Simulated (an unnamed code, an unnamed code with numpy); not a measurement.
# GaP: photoexcited carriers and the lattice, part 2 of 2

Aim: how do the phonons, stress and gap of GaP respond when electrons are lifted over the gap? The cell was relaxed beforehand at this level; its volume lies 6.6 % under that of the starting entry.

unnamed code; DFT LDA, scalar-relativistic, plane waves, PAW.

So far, gap on the ground-state mesh (eV): step 2 (tighter thresholds) 0.743; step 3 (ground state, excited electrons 0 e/cell) 0.653. The relaxed cell has a = 3.795, c = 18.893 Å (conventional setting).

### Step 5. Self-consistent run, excited carriers

input.yaml

```yaml
crystal:
  lattice:
    - [1.8976971323, 1.095635787, 6.2977164271]
    - [-1.8976971323, 1.095635787, 6.2977164271]
    - [0.0, -2.1912720636, 6.2977163419]
  atoms:
    - { symbol: Ga, position: [0.4359566871, 0.4359566871, 0.4359566871] }
    - { symbol: Ga, position: [0.5640433129, 0.5640433129, 0.5640433129] }
    - { symbol: P, position: [0.0580516816, 0.0580516816, 0.0580516816] }
    - { symbol: P, position: [0.9419483184, 0.9419483184, 0.9419483184] }
kpoints:
  mp_grid: { grid: [12, 12, 12] }
hamiltonian:
  xc: lda
scf:
  occupations: { method: fermi_dirac, width: 0.05, conduction_electrons: 0.08 }
  n_extra_bands: 10
output:
  forces: true
  stress: true
  eigenvalues: true
  populations: true
```

The run is started by

```console
$ dft run input.yaml --threads 4 --pin off --max-ram 8192MiB --backend cpu --events-out ev --progress --plain --runs-dir out
```

Numbers of over 12 decimals in the logs are rounded to 6 here.

The log of the run:

```text
[...]
Crystal: 4 atoms, lattice volume = 78.565 Å³
Basis set: ecut = 420 eV, 1533 PW (Γ), FFT grids on a1−a3, a2−a3, a3
Bands: 29, of which v1, the nominal top of the filled ones, is band 18 counted from 1 (17 counted from 0)
Symmetry: 12 space group operations
[...]
k-points: 189 of 1728
[...]
k-point 2: bands = [... 14 lower, 5.3262, 5.4387, 6.7724, 6.8424, 9.8140, 10.0192, 10.2984, 11.9131, ... 7 higher]
  k-point 188: bands = [... 14 lower, 5.7899, 5.7899, 7.2241, 7.2241, 8.7108, 9.9930, 11.3320, 11.3320, ... 7 higher]
--- Löwdin populations: 4 sites ---
  site symbol       q [e]
     0     Ga     13.0933
     1     Ga     13.0933
     2      P      4.8399
     3      P      4.8399
  spilling = 0.003708 (of n_electrons = 36.000000)
[key lines of the parts left out:]
SCF converged after 9 iterations
Free energy (F): -8866.953409 eV
Fermi energy:    7.874281 (holes 7.224973, electrons 8.523589) eV
P = ⅓ Tr σ = -0.0754 GPa (-0.754 kbar)
```

Run time: 14 s. Hardware: 4 threads of Arm Neoverse N1, shared host; peak memory 0.57 GiB; 53 s of CPU time.

The largest force, 0.14 eV/Å, shows that the atoms would still move at this level, mesh and basis.

### Step 6. Phonons, excited electrons 0.08 e/cell

Edit input.yaml of step 5 so:

```diff
@@ -18,5 +18,5 @@
 output:
-  forces: true
-  stress: true
   eigenvalues: true
-  populations: true
+phonons:
+  method: fd
+  supercell: [1, 1, 1]
```

The log of the run:

```text
[...]
Crystal: 4 atoms, lattice volume = 78.565 Å³
Basis set: ecut = 420 eV, 1533 PW (Γ)
Bands: 29, of which v1, the nominal top of the filled ones, is band 18 counted from 1 (17 counted from 0)
Symmetry: 12 space group operations
k-points: 189 of 1728
[...]
SCF iter   1: F=—  HF=-8867.393690 eV  |F-HF|=—  |Δ(HF+E_count)|=         —  Δρ=4.05e-2  dr2=1.44e0  ethr=3.10e-3  ⟨swp⟩=6.5  Hψ=28292  notcnv=0  defer=104
[...]
ASR residual per site (eV/Å²): 1.64e-4 1.64e-4 9.55e-5 9.55e-5
[...]
zero-point energy: 0.175178 eV/cell   skipped modes (ω ≤ 0): 31, of them read as no rigid motion or as one in doubt: 28 (1.400e-2 modes/cell left out, lowest -25.69 cm⁻¹)   left out of the sums: 1.20e-3 of the cell's modes: C_V's classical limit lies that fraction below 3 k_B per atom; for a crystal, a wire or a layer, F and S can be off by more, and a phonons.interpolated_qmesh denser along its periods is the remedy for the sampling
[key lines of the parts left out:]
SCF converged after 12 iterations
Free energy (F): -8866.953409 eV
Fermi energy:    7.874227 (holes 7.224900, electrons 8.523554) eV
```

Wall time 2.3 min (4 threads); peak memory 1.2 GiB; 9.1 min of CPU time.

### Step 7. Self-consistent run, excited carriers

Edit input.yaml of step 6 so:

```diff
@@ -15,8 +15,8 @@
 scf:
-  occupations: { method: fermi_dirac, width: 0.05, conduction_electrons: 0.08 }
+  occupations: { method: fermi_dirac, width: 0.05, conduction_electrons: 0.24 }
   n_extra_bands: 10
 output:
+  forces: true
+  stress: true
   eigenvalues: true
-phonons:
-  method: fd
-  supercell: [1, 1, 1]
+  populations: true
```

The log of the run:

```text
[...]
Crystal: 4 atoms, lattice volume = 78.565 Å³
Basis set: ecut = 420 eV, 1533 PW (Γ), FFT grids on a1−a3, a2−a3, a3
Bands: 29, of which v1, the nominal top of the filled ones, is band 18 counted from 1 (17 counted from 0)
Symmetry: 12 space group operations
[...]
k-points: 189 of 1728
[...]
k-point 2: bands = [... 14 lower, 5.2884, 5.3982, 6.7511, 6.8015, 9.7858, 9.9982, 10.2759, 11.8890, ... 7 higher]
  k-point 188: bands = [... 14 lower, 5.7505, 5.7505, 7.1817, 7.1817, 8.6809, 9.9624, 11.3083, 11.3083, ... 7 higher]
--- Löwdin populations: 4 sites ---
  site symbol       q [e]
     0     Ga     13.0928
     1     Ga     13.0928
     2      P      4.8345
     3      P      4.8345
  spilling = 0.004040 (of n_electrons = 36.000000)
[key lines of the parts left out:]
SCF converged after 9 iterations
Free energy (F): -8866.698711 eV
Fermi energy:    7.835966 (holes 6.923975, electrons 8.747957) eV
P = ⅓ Tr σ = -0.0147 GPa (-0.147 kbar)
```

Wall time 14 s (4 threads); peak memory 0.57 GiB.

### Step 8. Phonons, excited electrons 0.24 e/cell

Edit input.yaml of step 7 so:

```diff
@@ -18,5 +18,5 @@
 output:
-  forces: true
-  stress: true
   eigenvalues: true
-  populations: true
+phonons:
+  method: fd
+  supercell: [1, 1, 1]
```

The log of the run:

```text
[...]
Crystal: 4 atoms, lattice volume = 78.565 Å³
Basis set: ecut = 420 eV, 1533 PW (Γ)
Bands: 29, of which v1, the nominal top of the filled ones, is band 18 counted from 1 (17 counted from 0)
Symmetry: 12 space group operations
k-points: 189 of 1728
[...]
SCF iter   1: F=—  HF=-8867.108802 eV  |F-HF|=—  |Δ(HF+E_count)|=         —  Δρ=3.88e-2  dr2=1.37e0  ethr=3.10e-3  ⟨swp⟩=6.5  Hψ=28292  notcnv=0  defer=104
[...]
k-point 2: bands = [... 14 lower, 5.2883, 5.3982, 6.7511, 6.8015, 9.7858, 9.9981, 10.2759, 11.8890, ... 7 higher]
  k-point 188: bands = [... 14 lower, 5.7504, 5.7504, 7.1816, 7.1816, 8.6808, 9.9623, 11.3082, 11.3082, ... 7 higher]
[...]
ASR residual: 1.434e-4 → 0.000e0 eV/Å²; symmetrization residual: 6.862e-5 eV/Å²
  largest component of a force at the reference: 2.6e-1 eV/Å
  ASR residual per site (eV/Å²): 1.39e-4 1.39e-4 1.43e-4 1.43e-4
[...]
[key lines of the parts left out:]
SCF converged after 12 iterations
Free energy (F): -8866.698711 eV
Fermi energy:    7.835915 (holes 6.923912, electrons 8.747919) eV
```

It took 2.2 min on 4 threads; peak memory 1.2 GiB; 8.7 min of CPU time.

### Step 9. Self-consistent run, excited carriers

Edit input.yaml of step 8 so:

```diff
@@ -15,8 +15,8 @@
 scf:
-  occupations: { method: fermi_dirac, width: 0.05, conduction_electrons: 0.24 }
+  occupations: { method: fermi_dirac, width: 0.05, conduction_electrons: 0.6 }
   n_extra_bands: 10
 output:
+  forces: true
+  stress: true
   eigenvalues: true
-phonons:
-  method: fd
-  supercell: [1, 1, 1]
+  populations: true
```

The log of the run:

```text
[...]
Crystal: 4 atoms, lattice volume = 78.565 Å³
Basis set: ecut = 420 eV, 1533 PW (Γ), FFT grids on a1−a3, a2−a3, a3
Bands: 29, of which v1, the nominal top of the filled ones, is band 18 counted from 1 (17 counted from 0)
Symmetry: 12 space group operations
[...]
k-points: 189 of 1728
[...]
k-point 2: bands = [... 14 lower, 5.2325, 5.3325, 6.6883, 6.7356, 9.7439, 9.9607, 10.2350, 11.8541, ... 7 higher]
  k-point 188: bands = [... 14 lower, 5.6930, 5.6930, 7.1115, 7.1115, 8.6380, 9.9108, 11.2706, 11.2706, ... 7 higher]
--- Löwdin populations: 4 sites ---
  site symbol       q [e]
     0     Ga     13.0870
     1     Ga     13.0870
     2      P      4.8251
     3      P      4.8251
  spilling = 0.004884 (of n_electrons = 36.000000)
[key lines of the parts left out:]
SCF converged after 9 iterations
Free energy (F): -8865.911491 eV
Fermi energy:    7.791110 (holes 6.554378, electrons 9.027842) eV
P = ⅓ Tr σ = 0.5226 GPa (5.226 kbar)
```

It took 13 s on 4 threads; peak memory 0.57 GiB; 51 s of CPU time.

### Step 10. Phonons, excited electrons 0.6 e/cell

Edit input.yaml of step 9 so:

```diff
@@ -18,5 +18,5 @@
 output:
-  forces: true
-  stress: true
   eigenvalues: true
-  populations: true
+phonons:
+  method: fd
+  supercell: [1, 1, 1]
```

The log of the run:

```text
[...]
Crystal: 4 atoms, lattice volume = 78.565 Å³
Basis set: ecut = 420 eV, 1533 PW (Γ)
Bands: 29, of which v1, the nominal top of the filled ones, is band 18 counted from 1 (17 counted from 0)
Symmetry: 12 space group operations
k-points: 189 of 1728
[...]
SCF iter   1: F=—  HF=-8866.255193 eV  |F-HF|=—  |Δ(HF+E_count)|=         —  Δρ=3.53e-2  dr2=1.21e0  ethr=3.10e-3  ⟨swp⟩=6.5  Hψ=28292  notcnv=0  defer=104
[...]
k-point 2: bands = [... 14 lower, 5.2324, 5.3325, 6.6883, 6.7355, 9.7438, 9.9606, 10.2350, 11.8541, ... 7 higher]
  k-point 188: bands = [... 14 lower, 5.6929, 5.6929, 7.1114, 7.1114, 8.6380, 9.9108, 11.2706, 11.2706, ... 7 higher]
[...]
ASR residual: 1.269e-4 → 0.000e0 eV/Å²; symmetrization residual: 2.064e-5 eV/Å²
  largest component of a force at the reference: 3.0e-1 eV/Å
  ASR residual per site (eV/Å²): 1.27e-4 1.27e-4 9.11e-5 9.11e-5
[...]
[key lines of the parts left out:]
SCF converged after 11 iterations
Free energy (F): -8865.911491 eV
Fermi energy:    7.791074 (holes 6.554341, electrons 9.027808) eV
```

Wall time 2.4 min (4 threads); peak memory 1.2 GiB; 9.4 min of CPU time.

### Step 11. The series

This step: DFT LDA, scalar-relativistic, plane waves, PAW (unnamed code with numpy post-processing).

At the cell of the ground state; adiabatic phonons, no LO-TO term. Series, by row:

| x electrons a cell held in the conduction bands (e/cell) | carriers (cm^-3) | pressure change (GPa) | gap between the band sets (eV) | Fermi level - valence top (eV) | largest force component (eV/Å) | highest Γ mode (cm⁻¹) | lowest optical Γ mode (cm⁻¹) | lowest mode off Γ (cm⁻¹) |
| --- | --- | --- | --- | --- | --- | --- | --- | --- |
| 0 | 0 | 0.001 | 0.6527 | - | 8.00e-4 | 463.6 | 71.3 | - |
| 0.08 | 1.02e21 | -0.073 | 0.685 | - | 0.1447 | 429.4 | 65.7 | - |
| 0.24 | 3.05e21 | -0.012 | 0.7249 | - | 0.264 | 387 | 56.6 | - |
| 0.6 | 7.64e21 | 0.525 | 0.7762 | - | 0.2954 | 323.7 | 36.9 | - |

Table of frequency by x electrons a cell held in the conduction bands:

| x electrons a cell held in the conduction bands (e/cell) | highest Γ mode (cm⁻¹) | lowest optical Γ mode (cm⁻¹) |
| --- | --- | --- |
| 0.000 | 464 | 71.3 |
| 0.080 | 429 | 65.7 |
| 0.240 | 387 | 56.6 |
| 0.600 | 324 | 36.9 |

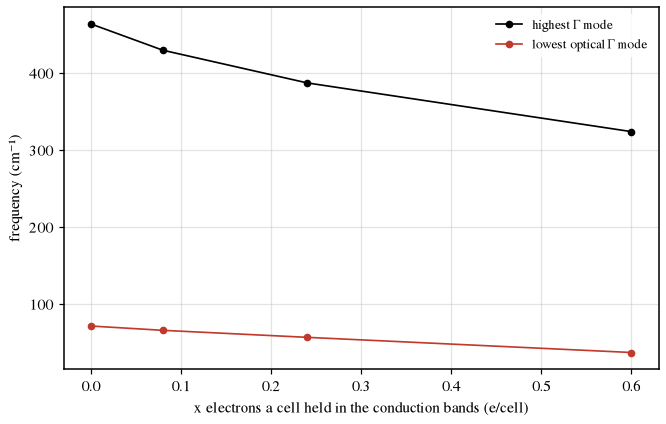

Frequency against x electrons a cell held in the conduction bands.

### Step 12. Outcome

| Property | Result |
| --- | --- |
| x electrons a cell held in the conduction bands (e/cell), first and last | 0 and 0.6 |
| carriers (cm^-3), first and last | 0 and 7.64e21 |
| pressure change (GPa), first and last | 0.001 and 0.525 |
| gap between the band sets (eV), first and last | 0.6527 and 0.7762 |
| largest force component (eV/Å), first and last | 8.00e-4 and 0.2954 |
| highest Γ mode (cm⁻¹), first and last | 463.6 and 323.7 |
| lowest optical Γ mode (cm⁻¹), first and last | 71.3 and 36.9 |

With 0.6 excited electrons a cell the highest zone-centre frequency falls by 30.2 %. The highest zone-centre frequency goes from 464 to 324 cm⁻¹ at the last point. At the last point the carriers raise the mean pressure on the clamped cell by 0.5 GPa. Frequencies are ranked by size, not followed by pattern, so where modes cross a single mode can soften far more than these figures show. In the members of the series only the zone centre was solved for the phonons. The ions stay at their ground-state places. The gap column is the Kohn–Sham value and leaves out the change in screened exchange among the carriers. Electrons and holes keep separate Fermi levels, as after a light pulse and before recombination. Spin–orbit coupling is left out, which can shift and split bands of the heavier elements.

[Launcher and loader lines and one remark on files are left out of these logs.]

[Logs are printed without paths, hosts, clocks, repeated set-up lines and the standing remarks that a program may print on its own settings, such as how far it seeks lower states.]

[Hosts, paths, dates, database ids (printed as entryN), source tags and the programs' standing remarks are cut or masked in the printed files.]
